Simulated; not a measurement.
# Phonon dispersion of RbCl

RbCl in the cubic space group Pm3̄m; a = 3.785 Å. The plot shows phonons computed with LDA by linear response on a 4 × 4 × 4 mesh of wavevectors, at the computed lattice constants. The density of states beside it is slightly smoothed.

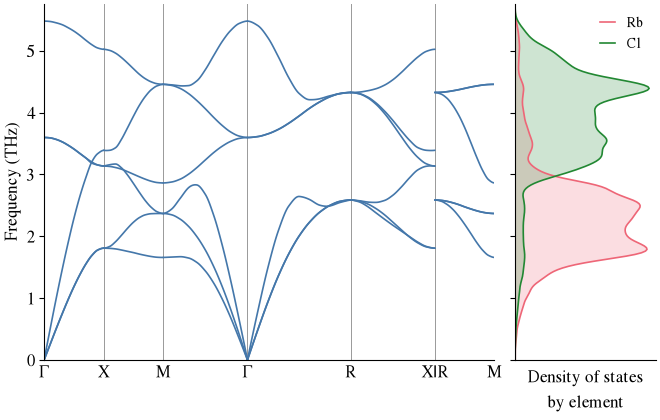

The primitive cell holds two atoms, which makes six branches: three acoustic ones and three optical ones. On the lines shown the spectrum ends at 5.48 THz, at Γ. In the lowest 30 % of the frequency range Rb has 82 % of the density of states, in the highest quarter Cl has 93 %. Half of the modes lie below 3.03 THz. The slopes of the acoustic branches next to Γ give speeds of sound towards X of 1.9 km/s for the two transverse waves and 3.7 km/s for the longitudinal one. With these modes the heat capacity at 300 K is 98 % of the Dulong–Petit value. The zero-point energy comes to 19.1 meV per atom. The LO–TO splitting is included. It puts the highest mode at Γ, approached from X, at 5.48 THz; without it all modes there would lie at 3.60 THz or below.

This is not the usual form of RbCl, which has the space group Fm3̄m.

Cost of the run (DFPT phonons, LDA, RbCl, 2 atoms, k-mesh 8×8×8, cutoff 420 eV, q-mesh 4×4×4): 79 s of wall time on 4 threads of Arm Neoverse V1, shared host.
